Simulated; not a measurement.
# Sr (fcc) as a reference phase

A reference phase for chemical potentials: Sr (fcc).

Program: an electronic-structure code. Level of theory: plane-wave PAW DFT, PBEsol; relaxation of a reference phase for chemical potentials; PAW set soft_1. Results are calculated unless marked as measured.

### Step 1. Starting point

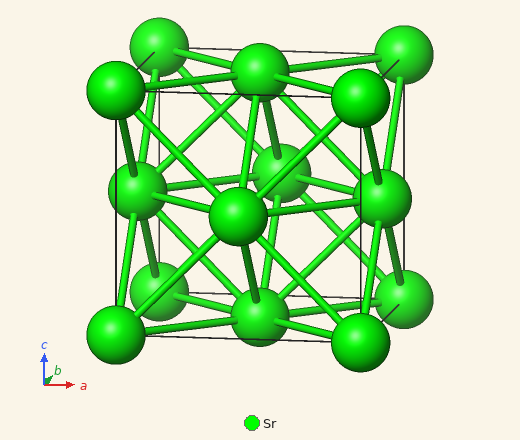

The starting structure, seen slightly off an axis (strontium green). This picture shows the conventional cell, with its axes. Some periodic images of atoms are drawn too.

### Step 2. Reference phase

Cell and atoms are relaxed together, until forces and stress fall under their thresholds.

Sr.pbesol/input.yaml

```yaml
crystal:
  lattice:
    - [0.0, 3.04235, 3.04235]
    - [3.04235, 0.0, 3.04235]
    - [3.04235, 3.04235, 0.0]
  atoms:
    - { symbol: Sr, position: [0.0, 0.0, 0.0] }
basis:
  ecutwfc: 420
  xc_grid: 2
hamiltonian:
  xc: pbesol
  pseudopotentials: { kind: paw, paw: { folder: soft_1 }, xc_functional: pbe }
kpoints:
  mp_grid: { grid: [11, 11, 11] }
scf:
  occupations: { method: fermi_dirac, width: 0.05 }
  max_iter: 150
output:
  forces: true
  stress: true
relax:
  f_tol: 0.01
  max_steps: 60
  cell: {}
checkpoint:
  write: "../Sr.pbesol.run"
  compress: false
  write_wavefunctions: false
  write_every: 100000
```

On the command line:

```bash
dft run input.yaml --threads 8 --pin off --max-ram 13189MiB --backend cpu --events-out ev --progress --plain --runs-dir out
```

Numbers of over 12 decimals in the logs are rounded to 6 here.

Output:

```text
[... repeated set-up lines and file paths are left out, and long positions are rounded to six places ...]
Engine: dft, x86_64-unknown-linux-gnu
Pseudopotentials: kind: paw
Pseudopotential: Sr, paw, valence charge 10, recommended cutoff 420 eV (normal), soft_1/Sr.paw
Functional definition: PBEsol
  exchange = pbesol_x
  correlation = pbesol_c
Crystal: 1 atoms, lattice volume = 56.319 Å³
Basis set: ecut = 420 eV, 1067 PW (Γ), exchange–correlation on 60×60×60 points (8 copies of the dense FFT grid, shifted against one another)
Bands: 9, of which v1, the nominal top of the filled ones, is band 5 counted from 1 (4 counted from 0)
Symmetry: 48 space group operations
Space group: Fm-3m (ITA 225), of the structure as read, at distance tolerance 3.8e-5 Å
k-points: 56 of 1331
Non-local potential: Sr, projectors of the file, l = 0: 3, l = 1: 2, l = 2: 2
PAW form: soft (Blöchl's): semilocal exchange-correlation on the pseudo side does not see the compensation charge
PAW frozen core: Sr, regenerated for the run's functional, and the local potential with it (the file was generated under x = pbe(κ = 0.804, μ = 0.219515), c = pbe(β = 0.066725))
PAW one-centre angular grid: Sr, 110 points (default); XC on 64 Gauss nodes
Initial density: superposition of atomic densities (chi_scale 0.1, normalization cell)
Initial wavefunctions: pseudopotential atomic-orbital guess
Functional: x = pbesol(κ = 0.804, μ = 0.123457), c = pbesol(β = 0.046)
SCF iter   1: F=—  HF=-3492.222075 eV  |F-HF|=—  |Δ(HF+E_count)|=         —  Δρ=4.65e-3  dr2=1.73e-2  ethr=3.10e-3  ⟨swp⟩=7.8  Hψ=4742  notcnv=0
preconditioner: auto → none  [metal: Δε(μ)=0.032 eV  Ē_g=3.478 eV  σ=0.050 eV  W_gap=0.16  n_scr=8 (ndim 8)  ℏωp=7.0 eV  f_vac=0.000  D(μ)=1.34/eV (n_scr^D=14)  sad-step TF]
SCF iter   2: F=—  HF=-3492.224971 eV  |F-HF|=—  |Δ(HF+E_count)|=   2.90e-3  Δρ=3.17e-3  dr2=9.37e-3  ethr=1.73e-4  ⟨swp⟩=1.6  Hψ=1008  notcnv=0
SCF iter   3: F=—  HF=-3492.225933 eV  |F-HF|=—  |Δ(HF+E_count)|=   9.62e-4  Δρ=5.75e-4  dr2=4.59e-4  ethr=9.37e-5  ⟨swp⟩=2.0  Hψ=674  notcnv=0
SCF iter   4: F=—  HF=-3492.225889 eV  |F-HF|=—  |Δ(HF+E_count)|=   4.38e-5  Δρ=1.72e-4  dr2=1.56e-5  ethr=4.59e-6  ⟨swp⟩=2.6  Hψ=747  notcnv=0
SCF iter   5: F=—  HF=-3492.225883 eV  |F-HF|=—  |Δ(HF+E_count)|=   6.09e-6  Δρ=2.08e-5  dr2=1.82e-7  ethr=1.56e-7  ⟨swp⟩=2.0  Hψ=774  notcnv=0
SCF iter   6: F=-3492.225883 eV  HF=-3492.225883 eV  |F-HF|=1.21e-9  |Δ(HF+E_count)|=   2.82e-8  Δρ=3.24e-6  dr2=3.81e-9  ethr=1.00e-9  ⟨swp⟩=5.2  Hψ=1824  notcnv=0
SCF 1 converged in 6 iterations: F = -3492.225883 eV  dr2 = 3.81e-9
  greatest PAW one-centre occupation: 0.988 electrons in one spin orbital (limit 2), on the Sr atom at site 0 (counted from 0), in its partial waves of l = 0
relax step   1: F+E_penalty+E_count = -3492.22588315 eV  Δ(F+E_penalty+E_count) = +0.000e0 eV  max|allowed force component| = 0.000e0 eV/Å  Δτ_max = 0.0000 Å  P = -0.874 GPa  Ω = 56.319 Å³  (6 SCF iters, dr2 threshold 1.00e-7 eV, accepted)
[... the SCF cycles and remarks between the steps are left out from here to the last step ...]
relax step   2: F+E_penalty+E_count = -3492.23236093 eV  Δ(F+E_penalty+E_count) = -6.478e-3 eV  max|allowed force component| = 0.000e0 eV/Å  Δτ_max = 0.0000 Å  P = -0.636 GPa  Ω = 54.952 Å³  energy of the carried Pulay correction = +1.649e-5 eV  (3 SCF iters, dr2 threshold 1.00e-7 eV, accepted)
relax step   3: F+E_penalty+E_count = -3492.23863295 eV  Δ(F+E_penalty+E_count) = -6.272e-3 eV  max|allowed force component| = 0.000e0 eV/Å  Δτ_max = 0.0000 Å  P = +0.073 GPa  Ω = 51.606 Å³  energy of the carried Pulay correction = +5.860e-5 eV  (4 SCF iters, dr2 threshold 1.00e-7 eV, accepted)
relax step   4: F+E_penalty+E_count = -3492.23869655 eV  Δ(F+E_penalty+E_count) = -6.359e-5 eV  max|allowed force component| = 0.000e0 eV/Å  Δτ_max = 0.0000 Å  P = -0.005 GPa  Ω = 51.930 Å³  energy of the carried Pulay correction = +5.441e-5 eV  (3 SCF iters, dr2 threshold 1.32e-8 eV, accepted)
Initial wavefunctions: pseudopotential atomic-orbital guess (no wavefunctions were taken with the density)
iter 1 solved again at ethr=8.19e-8 eV; its pass at ethr=3.10e-3 eV (dr2=8.19e-6 eV) is discarded
SCF iter   1: F=—  HF=-3492.238653 eV  |F-HF|=—  |Δ(HF+E_count)|=         —  Δρ=3.26e-5  dr2=8.35e-8  ethr=8.19e-8  ⟨swp⟩=4.4  Hψ=6665  notcnv=0
SCF iter   2: F=—  HF=-3492.238651 eV  |F-HF|=—  |Δ(HF+E_count)|=   1.62e-6  Δρ=1.55e-5  dr2=1.49e-8  ethr=8.35e-10  ⟨swp⟩=2.2  Hψ=777  notcnv=0
SCF iter   3: F=—  HF=-3492.238651 eV  |F-HF|=—  |Δ(HF+E_count)|=   2.00e-8  Δρ=1.46e-6  dr2=1.42e-10  ethr=1.49e-10  ⟨swp⟩=2.9  Hψ=785  notcnv=0
SCF iter   4: F=-3492.238651 eV  HF=-3492.238651 eV  |F-HF|=4.09e-12  |Δ(HF+E_count)|=  3.76e-10  Δρ=1.27e-7  dr2=1.78e-12  ethr=1.00e-12  ⟨swp⟩=7.0  Hψ=2250  notcnv=0
SCF 5 converged in 4 iterations: F = -3492.238651 eV  dr2 = 1.78e-12
relax step   5: F+E_penalty+E_count = -3492.23865120 eV  Δ(F+E_penalty+E_count) = +4.535e-5 eV  max|allowed force component| = 0.000e0 eV/Å  Δτ_max = 0.0000 Å  P = -0.006 GPa  Ω = 51.930 Å³  stress off target by 5.76e-3 GPa  SCF on the basis re-selected at this cell (its energy is not comparable with the rows above)  (4 SCF iters)
basis re-selected at this cell: Δ(F+E_penalty+E_count) = +4.535e-5 eV, ΔP = -0.000 GPa vs the last step (what re-selecting the basis moved, of the pressure what is left beyond the Pulay correction that the steps carried, after the strain that the cell walked [...]
SCF converged after 4 iterations
Free energy (F): -3492.238651 eV
Harris-Foulkes:  -3492.238651 eV  (|F-HF|=4.09e-12)
Internal energy: -3492.229701 eV  (E = F + TS)
E sigma→0 (E₀):  -3492.234176 eV
Entropy (-TS):   -0.008950 eV (-8.950 meV/atom)
Fermi energy:    5.425261 eV
--- Per-component energies (eV) ---
  E_band       = -131.615238
  E_kinetic    = 229.454510
  E_local      = -775.249897  (includes V_loc(G=0)·N_el)
  E_nonlocal   = 235.367178
  E_hartree    = 187.305422
  E_xc         = -171.648979
  E_vxc        = -152.578698  (∫ρ·V_xc dr)
  E_paw        = -2640.208583  (= ΣΔE_a)
  E_vpaw       = -43.219157  (= ΣTr[D̂ρ^β])
  E_aug_tail   = -0.000017  (compensation charges beyond the density's cutoff)
  E_ewald      = -557.383683
  E_core_change = 0.134348  (= ΣΔE_core)
  E_smearing   = -0.008950  (= −TS)
  E_closure    = 0.000000  (closes the sum)
  Σ components = -3492.238651   (vs F -3492.238651, Δ=0.00e0)
--- Forces (eV/Å), atoms counted from 1 ---
  atom   1  Sr     0.00000000     0.00000000     0.00000000
  max |Σ_I F_I| component: 4.88e-32 eV/Å
--- Stress (GPa, compression-positive) ---
       -0.005756       0.000000       0.000000
        0.000000      -0.005756       0.000000
        0.000000       0.000000      -0.005756
  P = ⅓ Tr σ = -0.0058 GPa (-0.058 kbar)
--- Relaxed structure (4 steps of the walk, 4 accepted, 1 SCFs on fresh bases) ---
  F+E_penalty+E_count = -3492.23865120 eV   max|allowed force component| = 0.000e0 eV/Å   (the final SCF, on the basis selected at the relaxed cell)
  cell:  # Å, volume = 51.9304 Å³
    - [0, 2.961173, 2.961173]
    - [2.961173, 0, 2.961173]
    - [2.961173, 2.961173, 0]
  atoms:
    - { symbol: Sr, position: [0.0, 0.0, 0.0] }
```

Elapsed: 1.1 s, on 8 threads of AMD EPYC 7B13 (Zen 3), shared host; peak memory 0.39 GiB.

Relaxation path:

```csv
step,energy less that of the first step (eV),largest force component (eV/Å),pressure (GPa),volume (Å³)
1,0.0000,0.0000,-0.87,56.32
2,-0.0065,0.0000,-0.64,54.95
3,-0.0127,0.0000,0.07,51.61
4,-0.0128,0.0000,-0.01,51.93
5*,-0.0128,0.0000,-0.01,51.93
```

Relaxation steps marked * repeat the geometry before them on a plane-wave basis chosen anew for their cell, so energy and pressure can jump there.

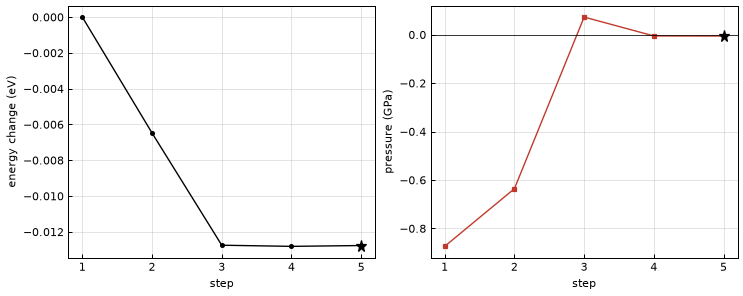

Energy and pressure along the relaxation. Stars mark steps on a basis chosen anew.

```csv
"conventional cell, symmetrised",before,after,change
a (Å),6.085,5.922,-2.7 %
b (Å),6.085,5.922,-2.7 %
c (Å),6.085,5.922,-2.7 %
volume (Å³/atom),56.32,51.93,-7.8 %
```

Final coordinates:

```xyz
1
Lattice="0.0000 2.9612 2.9612 2.9612 0.0000 2.9612 2.9612 2.9612 0.0000" Properties=species:S:1:pos:R:3 pbc="T T T"
Sr    0.0000    0.0000    0.0000
```

This step gave:

| Property | Result |
| --- | --- |
| energy per atom on the program's zero | -3492.2342 eV |

The relaxation ends with a pressure of -0.01 GPa.

### Step 3. Summary of results

* volume per atom, start and end: 56.32 and 51.93 Å³
* cell vectors at the end, lengths: 4.188, 4.188, 4.188 Å

**Reading.** The cell shrank by 7.8 % in volume. The energy per atom is on the program's own zero and has a meaning only in differences between runs alike.

[Logs are printed without paths, hosts, clocks, repeated set-up lines and the standing remarks that a program may print on its own settings, such as how far it seeks lower states.]

[Elemental Th, Pa, Ac and Ra were run at their measured lattice, without relaxation.]

[Hosts, paths, dates, database ids (printed as entryN), source tags and the programs' standing remarks are cut or masked in the printed files.]
